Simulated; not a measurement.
# AlH3: a jump into a vacancy on the Al sites, part 2 of 3

The task, for AlH3: estimate the barrier for vacancy migration on the Al sites.

DFT PBE, scalar-relativistic, plane waves, PAW. Earlier steps stand in the parts before.

### Step 4. Relaxing the state after the jump

Contents of input.yaml:

```yaml
crystal:
  lattice:
    - [2.2442294627, 3.8871194533, 0.0]
    - [-2.2442294627, 3.8871194533, 0.0]
    - [0.0, 2.5914129689, 7.8957704682]
  atoms:
    - { symbol: Al, position: [0.0, 0.0, 0.0] }
    - { symbol: Al, position: [0.75, 0.75, 0.75] }
    - { symbol: Al, position: [-0.5, 0.5, 0.5] }
    - { symbol: H, position: [0.0006346935, 0.7493653065, 0.875] }
    - { symbol: H, position: [0.5006346935, 0.2493653065, 0.375] }
    - { symbol: H, position: [0.375, 0.0006346935, 0.875] }
    - { symbol: H, position: [0.875, 0.5006346935, 0.375] }
    - { symbol: H, position: [0.7493653065, 0.375, 0.875] }
    - { symbol: H, position: [0.2493653065, 0.875, 0.375] }
    - { symbol: H, position: [0.4993653065, 0.7506346935, 0.625] }
    - { symbol: H, position: [0.9993653065, 0.2506346935, 0.125] }
    - { symbol: H, position: [0.125, 0.4993653065, 0.625] }
    - { symbol: H, position: [0.625, 0.9993653065, 0.125] }
    - { symbol: H, position: [0.7506346935, 0.125, 0.625] }
    - { symbol: H, position: [0.2506346935, 0.625, 0.125] }
total_charge: -3
basis:
  ecutwfc: 420
kpoints:
  mp_grid: { grid: [6, 6, 6] }
hamiltonian:
  xc: pbe
scf:
  occupations: { method: gaussian, width: 0.05 }
output:
  forces: true
  stress: true
  eigenvalues: true
  write_density: true
  write_potential: true
  elf: true
  volumetric_format: npy
relax:
  adjacent_minimum: "off"
  f_tol: 0.02
  max_steps: 50
```

On the command line:

```bash
> dft run input.yaml --threads 4 --pin off --max-ram 9216MiB --backend cpu --events-out ev --progress --plain --runs-dir out
```

What it wrote:

```text
Warning: output.stress: scf.convergence.dr2_threshold = 1e-7 eV (the SCF's general default) is looser than the 1.5e-9 eV advised for a printed stress (1e-10 eV for each atom of the cell: 15). What an SCF threshold leaves in a stress goes as its square root, and in the free energy as the threshold itself, and one threshold admits the most on a small cell: of the crystals measured, under no hybrid functional and no lock of the moments, on runs that ended without the residual-converged pass, on stresses that held no estimate of that error, the worst erred by over 100 MPa in a component at 1e-7 eV an atom and by under 5 at 1e-10. Every solve of this run answers to scf.convergence.dr2_threshold, and the tensor of one is reported: a single SCF on the reported geometry and on this run's grids (its basis.xc_grid and basis.ecutrho_ratio typed), with scf.convergence.dr2_threshold at 1.5e-9 eV or tighter, prints it and tightens no other solve. Else set scf.convergence.dr2_threshold to 1.5e-9 eV or tighter. The threshold is an SCF's pass mark: one that does not reach it within its budget of iterations ends unconverged, or closes short of it on a stop that the run arms, and scf.convergence.dr2_threshold's page says what that costs each kind of run
Warning: RAYON_NUM_THREADS=4 ignored (pool sized by the plan → 4); use --threads N
Engine: dft, x86_64-unknown-linux-gnu
Pseudopotentials: kind: paw
Pseudopotential: Al, paw, valence charge 3, recommended cutoff 420 eV (normal), Al.paw
Pseudopotential: H, paw, valence charge 1, recommended cutoff 420 eV (normal), H.paw
Functional definition: PBE
  parameter kappa = 0.804
  parameter beta = 0.06672455060314922
  exchange = pbe_x(kappa = kappa, mu = beta*pi^2/3)
  correlation = pbe_c(beta = beta)
Crystal: 15 atoms, lattice volume = 137.759 Å³
Basis set: ecut = 420 eV, 2703 PW (Γ), exchange–correlation on 64×64×120 points (8 copies of the dense FFT grid, shifted against one another)
Bands: 27, of which v1, the nominal top of the filled ones, is band 12 counted from 1 (11 counted from 0)
Symmetry: 6 space group operations
Space group: R-3 (ITA 148), of the structure as read, at distance tolerance 5.2e-5 Å
k-points: 40 of 216
Non-local potential: Al, projectors of the file, l = 0: 2, l = 1: 2, l = 2: 1
Non-local potential: H, projectors of the file, l = 0: 2, l = 1: 1
PAW form: soft (Blöchl's): semilocal exchange-correlation on the pseudo side does not see the compensation charge
PAW one-centre angular grid: Al, 110 points (default); XC on 64 Gauss nodes
PAW one-centre angular grid: H, 110 points (default); XC on 64 Gauss nodes
Initial density: superposition of atomic densities (neutral atoms scaled as one to the charged cell's electrons: chi_scale 0, normalization atom), corrected by the library's trained network
Initial wavefunctions: pseudopotential atomic-orbital guess
Functional: x = pbe(κ = 0.804, μ = 0.2195149727645171), c = pbe(β = 0.06672455060314922)
SCF iter   1: F=—  HF=-1796.059569 eV  |F-HF|=—  |Δ(HF+E_count)|=         —  Δρ=3.53e-2  dr2=8.09e0  ethr=1.77e-3  ⟨swp⟩=6.1  Hψ=6061  notcnv=0  defer=115
preconditioner: auto → Resta (q_TF=auto, 2.039 Å⁻¹)  ε∞=3.0  [insulator: Δε(μ)=2.678 eV  Ē_g=10.997 eV  σ=0.050 eV  W_gap=1.00  n_scr=22 (ndim 8)  ℏωp=15.5 eV  f_vac=0.000  D(μ)=0.00/eV (n_scr^D=0)  ε∞_Penn≈3.0]
SCF iter   2: F=—  HF=-1793.849251 eV  |F-HF|=—  |Δ(HF+E_count)|=    2.21e0  Δρ=1.18e-2  dr2=7.34e-1  ethr=1.77e-3  ⟨swp⟩=3.5  Hψ=2268  notcnv=0  defer=346
SCF iter   3: F=—  HF=-1793.646966 eV  |F-HF|=—  |Δ(HF+E_count)|=   2.02e-1  Δρ=6.27e-3  dr2=4.77e-2  ethr=1.77e-3  ⟨swp⟩=2.2  Hψ=1654  notcnv=0  defer=354
SCF iter   4: F=—  HF=-1793.644769 eV  |F-HF|=—  |Δ(HF+E_count)|=   2.20e-3  Δρ=1.39e-3  dr2=1.23e-2  ethr=1.99e-4  ⟨swp⟩=2.0  Hψ=1180  notcnv=0  defer=354
SCF iter   5: F=—  HF=-1793.642203 eV  |F-HF|=—  |Δ(HF+E_count)|=   2.57e-3  Δρ=3.16e-4  dr2=3.47e-4  ethr=5.13e-5  ⟨swp⟩=2.3  Hψ=937  notcnv=0  defer=354
SCF iter   6: F=—  HF=-1793.642220 eV  |F-HF|=—  |Δ(HF+E_count)|=   1.68e-5  Δρ=4.91e-5  dr2=3.82e-6  ethr=4.17e-8  ⟨swp⟩=16.1  Hψ=11076  notcnv=0
SCF iter   7: F=-1793.642223 eV  HF=-1793.642223 eV  |F-HF|=3.09e-9  |Δ(HF+E_count)|=   3.72e-6  Δρ=9.29e-6  dr2=2.18e-7  ethr=1.59e-8  ⟨swp⟩=8.7  Hψ=6099  notcnv=0
SCF 1 converged in 7 iterations: F = -1793.642223 eV  dr2 = 2.18e-7
relax step   1: F+E_penalty+E_count = -1793.64222326 eV  Δ(F+E_penalty+E_count) = +0.000e0 eV  max|allowed force component| = 3.724e0 eV/Å  Δτ_max = 0.0000 Å  (7 SCF iters, dr2 threshold 1.00e-5 eV, accepted)
Initial density: handed on by an earlier stage of this run
Initial wavefunctions: those handed on with the density
iter 1 solved again at ethr=1.66e-3 eV; its pass at ethr=3.10e-3 eV (dr2=3.97e-1 eV) is discarded
SCF iter   1: F=—  HF=-1794.850465 eV  |F-HF|=—  |Δ(HF+E_count)|=         —  Δρ=1.29e-2  dr2=3.97e-1  ethr=1.66e-3  ⟨swp⟩=1.0  Hψ=5079  notcnv=0  defer=197
preconditioner: auto → Resta (q_TF=auto, 2.039 Å⁻¹)  ε∞=3.0  [insulator: Δε(μ)=1.764 eV  Ē_g=11.038 eV  σ=0.050 eV  W_gap=1.00  n_scr=22 (ndim 8)  ℏωp=15.5 eV  f_vac=0.000  D(μ)=0.00/eV (n_scr^D=0)  ε∞_Penn≈3.0]
SCF iter   2: F=—  HF=-1794.764383 eV  |F-HF|=—  |Δ(HF+E_count)|=   8.61e-2  Δρ=6.28e-3  dr2=5.75e-2  ethr=1.65e-3  ⟨swp⟩=2.6  Hψ=1157  notcnv=0  defer=197
SCF iter   3: F=—  HF=-1794.754384 eV  |F-HF|=—  |Δ(HF+E_count)|=   1.00e-2  Δρ=9.74e-4  dr2=1.00e-3  ethr=2.39e-4  ⟨swp⟩=2.7  Hψ=1674  notcnv=0  defer=330
SCF iter   4: F=—  HF=-1794.754731 eV  |F-HF|=—  |Δ(HF+E_count)|=   3.47e-4  Δρ=1.93e-4  dr2=5.90e-5  ethr=4.18e-6  ⟨swp⟩=2.4  Hψ=1332  notcnv=0  defer=330
SCF iter   5: F=-1794.754770 eV  HF=-1794.754769 eV  |F-HF|=9.63e-7  |Δ(HF+E_count)|=   3.85e-5  Δρ=2.75e-5  dr2=1.41e-6  ethr=2.46e-7  ⟨swp⟩=16.4  Hψ=8866  notcnv=0
SCF 2 converged in 5 iterations: F = -1794.754770 eV  dr2 = 1.41e-6
  Residual-converged pass: ⟨swp⟩=1.0  Hψ=1241  notcnv=0  max |occ|·‖R‖ = 7.0e-9 eV (tolerance 1.0e-8 eV)  dr2=1.41e-6  dr2_onsite=4.82e-8  max |Δocc| = 3.4e-181
relax step   2: F+E_penalty+E_count = -1794.75477007 eV  Δ(F+E_penalty+E_count) = -1.113e0 eV  max|allowed force component| = 8.899e-1 eV/Å  Δτ_max = 0.1948 Å  (5 SCF iters, dr2 threshold 1.00e-4 eV, accepted)
SCF iter   1: F=—  HF=-1794.867669 eV  |F-HF|=—  |Δ(HF+E_count)|=         —  Δρ=5.98e-3  dr2=7.42e-2  ethr=1.58e-3  ⟨swp⟩=3.9  Hψ=3366  notcnv=0  defer=316
preconditioner: auto → Resta (q_TF=auto, 2.039 Å⁻¹)  ε∞=3.0  [insulator: Δε(μ)=2.139 eV  Ē_g=11.059 eV  σ=0.050 eV  W_gap=1.00  n_scr=22 (ndim 8)  ℏωp=15.5 eV  f_vac=0.000  D(μ)=0.00/eV (n_scr^D=0)  ε∞_Penn≈3.0]
SCF iter   2: F=—  HF=-1794.851118 eV  |F-HF|=—  |Δ(HF+E_count)|=   1.66e-2  Δρ=3.09e-3  dr2=1.31e-2  ethr=3.09e-4  ⟨swp⟩=2.0  Hψ=1603  notcnv=0  defer=316
SCF iter   3: F=—  HF=-1794.848968 eV  |F-HF|=—  |Δ(HF+E_count)|=   2.15e-3  Δρ=5.55e-4  dr2=3.66e-4  ethr=5.47e-5  ⟨swp⟩=2.3  Hψ=1217  notcnv=0  defer=316
SCF iter   4: F=-1794.849056 eV  HF=-1794.849046 eV  |F-HF|=1.02e-5  |Δ(HF+E_count)|=   7.78e-5  Δρ=9.73e-5  dr2=1.22e-5  ethr=2.06e-7  ⟨swp⟩=13.9  Hψ=8697  notcnv=0
SCF 3 converged in 4 iterations: F = -1794.849056 eV  dr2 = 1.22e-5
relax step   3: F+E_penalty+E_count = -1794.84905613 eV  Δ(F+E_penalty+E_count) = -9.429e-2 eV  max|allowed force component| = 1.223e-1 eV/Å  Δτ_max = 0.0599 Å  (4 SCF iters, dr2 threshold 4.95e-5 eV, accepted)
SCF iter   1: F=—  HF=-1794.852818 eV  |F-HF|=—  |Δ(HF+E_count)|=         —  Δρ=1.06e-3  dr2=1.38e-3  ethr=1.03e-4  ⟨swp⟩=2.8  Hψ=2469  notcnv=0  defer=318
preconditioner: auto → Resta (q_TF=auto, 2.039 Å⁻¹)  ε∞=3.0  [insulator: Δε(μ)=2.218 eV  Ē_g=11.043 eV  σ=0.050 eV  W_gap=1.00  n_scr=22 (ndim 8)  ℏωp=15.5 eV  f_vac=0.000  D(μ)=0.00/eV (n_scr^D=0)  ε∞_Penn≈3.0]
SCF iter   2: F=—  HF=-1794.852532 eV  |F-HF|=—  |Δ(HF+E_count)|=   2.87e-4  Δρ=5.39e-4  dr2=2.99e-4  ethr=5.76e-6  ⟨swp⟩=1.0  Hψ=1400  notcnv=0  defer=318
SCF iter   3: F=—  HF=-1794.852473 eV  |F-HF|=—  |Δ(HF+E_count)|=   5.90e-5  Δρ=4.15e-5  dr2=2.13e-6  ethr=1.25e-6  ⟨swp⟩=2.0  Hψ=1224  notcnv=0  defer=318
SCF iter   4: F=-1794.852473 eV  HF=-1794.852473 eV  |F-HF|=6.94e-8  |Δ(HF+E_count)|=   2.36e-7  Δρ=1.00e-5  dr2=1.33e-7  ethr=3.90e-9  ⟨swp⟩=13.2  Hψ=7261  notcnv=0
SCF 4 converged in 4 iterations: F = -1794.852473 eV  dr2 = 1.33e-7
relax step   4: F+E_penalty+E_count = -1794.85247304 eV  Δ(F+E_penalty+E_count) = -3.417e-3 eV  max|allowed force component| = 1.151e-2 eV/Å  Δτ_max = 0.0099 Å  (4 SCF iters, dr2 threshold 9.35e-7 eV, accepted)
iter 1 solved again at ethr=5.65e-10 eV; its pass at ethr=3.10e-3 eV (dr2=1.36e-7 eV) is discarded
SCF iter   1: F=—  HF=-1794.852469 eV  |F-HF|=—  |Δ(HF+E_count)|=         —  Δρ=1.02e-5  dr2=1.36e-7  ethr=5.65e-10  ⟨swp⟩=1.0  Hψ=3120  notcnv=0
preconditioner: auto → Resta (q_TF=auto, 2.039 Å⁻¹)  ε∞=3.0  [insulator: Δε(μ)=2.209 eV  Ē_g=11.044 eV  σ=0.050 eV  W_gap=1.00  n_scr=22 (ndim 8)  ℏωp=15.5 eV  f_vac=0.000  D(μ)=0.00/eV (n_scr^D=0)  ε∞_Penn≈3.0]
SCF iter   2: F=-1794.852473 eV  HF=-1794.852473 eV  |F-HF|=3.24e-8  |Δ(HF+E_count)|=   3.57e-6  Δρ=5.86e-6  dr2=4.79e-8  ethr=4.17e-10  ⟨swp⟩=6.0  Hψ=4501  notcnv=0
SCF 5 converged in 2 iterations: F = -1794.852473 eV  dr2 = 4.79e-8
relax step   5: F+E_penalty+E_count = -1794.85247305 eV  Δ(F+E_penalty+E_count) = -1.050e-8 eV  max|allowed force component| = 1.151e-2 eV/Å  Δτ_max = 0.0000 Å  (2 SCF iters, accepted)
SCF converged after 2 iterations
Free energy (F): -1794.852473 eV
Harris-Foulkes:  -1794.852473 eV  (|F-HF|=3.24e-8)
Internal energy: -1794.852473 eV  (E = F + TS)
E sigma→0 (E₀):  -1794.852473 eV
Fermi energy:    1.450981 eV
--- Per-component energies (eV) ---
  E_band       = -68.751429
  E_kinetic    = 267.425719
  E_local      = -234.102661  (includes V_loc(G=0)·N_el)
  E_nonlocal   = 52.385422
  E_hartree    = 62.698317
  E_xc         = -252.540601
  E_vxc        = -259.095858  (∫ρ·V_xc dr)
  E_paw        = -1410.399555  (= ΣΔE_a)
  E_vpaw       = -20.745514  (= ΣTr[D̂ρ^β])
  E_aug_tail   = -0.016127  (compensation charges beyond the density's cutoff)
  E_ewald      = -280.302987
  E_smearing   = -0.000000  (= −TS)
  E_closure    = 0.000000  (closes the sum)
  E_deformation_potential = -24.365308  (in the stress; not in F)
  Σ components = -1794.852473   (vs F -1794.852473, Δ=0.00e0)
--- Forces (eV/Å), atoms counted from 1 ---
  atom   1  Al    -0.00000000     0.00000000     0.00582677
  atom   2  Al    -0.00000000    -0.00000000     0.00000000
  atom   3  Al     0.00000000    -0.00000000    -0.00582677
  atom   4  H      0.00751255     0.00184399    -0.00106450
  atom   5  H      0.01150515     0.00070340    -0.00058321
  atom   6  H     -0.00535322     0.00558406    -0.00106450
  atom   7  H     -0.00636174     0.00961205    -0.00058321
  atom   8  H     -0.00215933    -0.00742806    -0.00106450
  atom   9  H     -0.00514341    -0.01031546    -0.00058321
  atom  10  H     -0.00751255    -0.00184399     0.00106450
  atom  11  H     -0.01150515    -0.00070340     0.00058321
  atom  12  H      0.00535322    -0.00558406     0.00106450
  atom  13  H      0.00636174    -0.00961205     0.00058321
  atom  14  H      0.00215933     0.00742806     0.00106450
  atom  15  H      0.00514341     0.01031546     0.00058321
  max |Σ_I F_I| component: 3.47e-18 eV/Å
--- Stress (GPa, compression-positive) ---
       -7.334280      -0.000019      -0.000000
        0.000019      -7.334280       0.000000
       -0.000000       0.000000      -4.502076
  P = ⅓ Tr σ = -6.3902 GPa (-63.902 kbar)
--- Band table (eV; the first three rows and the last of 40) ---
  k-point 0: bands = ["-8.9564", "-6.6822", "-5.1749", "-2.3546", "-2.3546", "-1.8047", "-1.5387", "-1.5387", "-0.0066", "-0.0066", "0.2600", "0.2600", "2.5543", "4.3804", "5.3115", "6.4982", "6.4982", "6.9554", "6.9554", "7.1645", "7.7290", "8.4410", "8.8915", "8.8915", "9.0607", "9.0607", "10.4402"]
  k-point 1: bands = ["-8.9387", "-6.8262", "-4.9062", "-2.3591", "-2.3591", "-2.0662", "-1.5310", "-1.5310", "-0.0028", "-0.0028", "0.2543", "0.2543", "2.7186", "4.3755", "5.4699", "6.3896", "6.3896", "7.0761", "7.0761", "7.1281", "7.5615", "8.5262", "8.5262", "8.6511", "9.5680", "9.5680", "9.7687"]
  k-point 2: bands = ["-8.9007", "-7.0518", "-4.3097", "-2.6842", "-2.3678", "-2.3678", "-1.5160", "-1.5160", "0.0072", "0.0072", "0.2405", "0.2405", "2.9991", "4.3964", "5.8951", "6.3221", "6.3221", "6.9974", "6.9974", "7.0627", "7.2263", "8.6942", "8.6942", "8.7696", "9.2287", "9.7524", "9.7524"]
  k-point 39: bands = ["-6.6455", "-6.0857", "-6.0797", "-3.9251", "-3.6687", "-3.6601", "-2.3230", "-2.1206", "-0.9886", "-0.8467", "-0.0366", "0.0151", "5.5331", "5.7280", "6.2374", "6.5753", "6.8910", "7.2951", "8.2620", "8.3721", "8.8952", "9.1010", "9.7090", "9.9496", "10.7137", "11.2361", "11.3973"]
--- Relaxed structure (5 steps of the walk, 5 accepted, 0 SCFs on fresh bases) ---
  F+E_penalty+E_count = -1794.85247305 eV   max|allowed force component| = 1.151e-2 eV/Å
  atoms:
    - { symbol: Al, position: [-0.007523031078646535, -0.007523031078646534, 0.0225690932359396] }
    - { symbol: Al, position: [0.75, 0.75, 0.7499999999999999] }
    - { symbol: Al, position: [-0.4924769689213534, 0.5075230310786465, 0.4774309067640603] }
    - { symbol: H, position: [0.006450243823207913, 0.7592903097069916, 0.8647021333578723] }
    - { symbol: H, position: [0.5070613740557983, 0.22276744064635395, 0.3942232895609177] }
    - { symbol: H, position: [0.3695573131119277, 0.006450243823208024, 0.8647021333578723] }
    - { symbol: H, position: [0.8759478957369298, 0.5070613740557985, 0.3942232895609177] }
    - { symbol: H, position: [0.7592903097069919, 0.3695573131119277, 0.8647021333578723] }
    - { symbol: H, position: [0.22276744064635387, 0.8759478957369297, 0.39422328956091773] }
    - { symbol: H, position: [0.493549756176792, 0.740709690293008, 0.6352978666421275] }
    - { symbol: H, position: [0.9929386259442013, 0.277232559353646, 0.1057767104390822] }
    - { symbol: H, position: [0.1304426868880723, 0.493549756176792, 0.6352978666421275] }
    - { symbol: H, position: [0.62405210426307, 0.9929386259442015, 0.10577671043908221] }
    - { symbol: H, position: [0.740709690293008, 0.13044268688807226, 0.6352978666421275] }
    - { symbol: H, position: [0.27723255935364605, 0.6240521042630701, 0.1057767104390822] }
```

Wall time 12 s (4 threads of Intel Xeon Platinum 8259CL at 2.50GHz (Skylake/Cascade Lake), shared host); peak memory 0.64 GiB.

The steps of the relaxation:

| step | energy from step 1 (eV/cell) | largest force component (eV/Å) |
| --- | --- | --- |
| 1 | 0.0000 | 3.7241 |
| 2 | -1.1125 | 0.8899 |
| 3 | -1.2068 | 0.1223 |
| 4 | -1.2102 | 0.0115 |
| 5 | -1.2102 | 0.0115 |

Step 1 is the start.

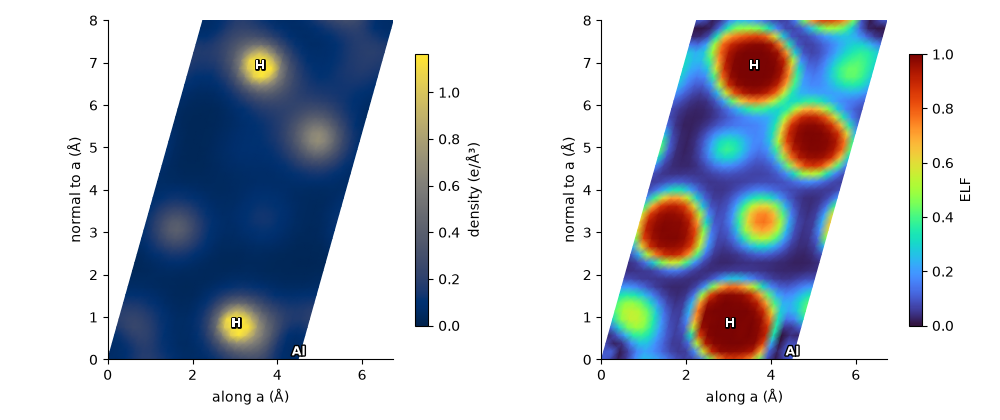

Density (left) and ELF (right) in a lattice plane of the grid's cell (edges 4.49 and 8.31 Å, at 0.006 of the third edge), which holds Al and H. Only atoms in the plane are labelled; the density scale stops at 1.16 e/Å³. Both are smooth fields of the valence electrons: close to the nuclei they are not physical.

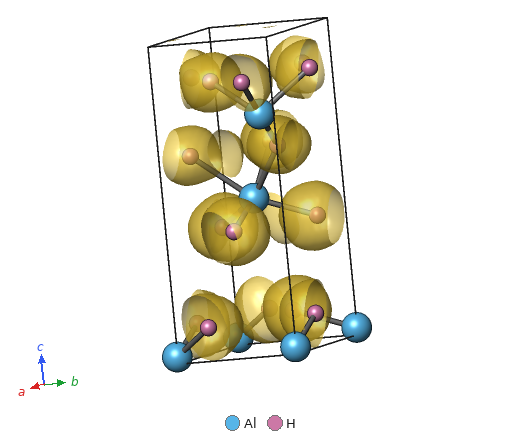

Surface of ELF = 0.85, drawn in one cell.

Outside the cores ELF peaks at 1.00 at H.

### Step 5. Variant: ecutrho_ratio 9, pseudopotentials.kind nc, ecutwfc left out

Contents of input.yaml:

```yaml
crystal:
  lattice:
    - [2.2442294627, 3.8871194533, 0.0]
    - [-2.2442294627, 3.8871194533, 0.0]
    - [0.0, 2.5914129689, 7.8957704682]
  atoms:
    - { symbol: Al, position: [-0.0075230311, -0.0075230311, 0.0225690932] }
    - { symbol: Al, position: [0.75, 0.75, 0.75] }
    - { symbol: Al, position: [-0.4924769689, 0.5075230311, 0.4774309068] }
    - { symbol: H, position: [0.0064502438, 0.7592903097, 0.8647021334] }
    - { symbol: H, position: [0.5070613741, 0.2227674406, 0.3942232896] }
    - { symbol: H, position: [0.3695573131, 0.0064502438, 0.8647021334] }
    - { symbol: H, position: [0.8759478957, 0.5070613741, 0.3942232896] }
    - { symbol: H, position: [0.7592903097, 0.3695573131, 0.8647021334] }
    - { symbol: H, position: [0.2227674406, 0.8759478957, 0.3942232896] }
    - { symbol: H, position: [0.4935497562, 0.7407096903, 0.6352978666] }
    - { symbol: H, position: [0.9929386259, 0.2772325594, 0.1057767104] }
    - { symbol: H, position: [0.1304426869, 0.4935497562, 0.6352978666] }
    - { symbol: H, position: [0.6240521043, 0.9929386259, 0.1057767104] }
    - { symbol: H, position: [0.7407096903, 0.1304426869, 0.6352978666] }
    - { symbol: H, position: [0.2772325594, 0.6240521043, 0.1057767104] }
total_charge: -3
basis:
  ecutrho_ratio: 9
kpoints:
  mp_grid: { grid: [6, 6, 6] }
hamiltonian:
  xc: pbe
  pseudopotentials: { kind: nc }
scf:
  occupations: { method: gaussian, width: 0.05 }
output:
  forces: true
  eigenvalues: true
  stress: true
```

On the command line:

```bash
> dft run input.yaml --threads 4 --pin off --max-ram 9216MiB --backend cpu --events-out ev --progress --plain --runs-dir out
```

What it wrote, shortened:

```text
Warning: RAYON_NUM_THREADS=4 ignored (pool sized by the plan → 4); use --threads N
[...]
Pseudopotentials: kind: nc
Pseudopotential: Al, nc, valence charge 3, recommended cutoff 544.227725 eV (normal), Al.nc.paw
Pseudopotential: H, nc, valence charge 1, recommended cutoff 979.609905 eV (normal), H.nc.paw
[... 1 set-up line as earlier in the session ...]
[...]
Crystal: 15 atoms, lattice volume = 137.759 Å³
[...]
  atom   8  H      0.00182731    -0.00383522    -0.00011980
[...]
--- Stress (GPa, compression-positive) ---
       -7.514976       0.000000      -0.000000
       -0.000000      -7.514976       0.000000
       -0.000000       0.000000      -4.690923
  P = ⅓ Tr σ = -6.5736 GPa (-65.736 kbar)
--- Band table (eV; the first three rows and the last of 40) ---
  k-point 0: bands = ["-8.9766", "-6.7032", "-5.1892", "-2.3821", "-2.3821", "-1.8274", "-1.5602", "-1.5602", "-0.0216", "-0.0216", "0.2496", "0.2496", "2.5090", "4.3405", "5.3032", "6.4713", "6.4713", "6.9544", "6.9544", "7.1458"]
[...]
```

Wall time 9 s (4 threads of Intel Xeon Platinum 8259CL at 2.50GHz (Skylake/Cascade Lake), shared host); peak memory 1.3 GiB.

| run | ending | energy change | pressure (GPa) | gap (eV) | force (eV/Å) | cycles | time |
| --- | --- | --- | --- | --- | --- | --- | --- |
| step 4 | converged | - | -6.4 | 2.21 | 0.01 | - | 12 s |
| variant | converged | not comparable | -6.6 | 2.18 | 0.01 | 8 | 9 s |

After a change of potentials the difference of the totals has no physical meaning; the gap on the mesh goes from 2.21 to 2.18 eV. The numerical grids and cutoff changed too.

[end of part 2 of 3]
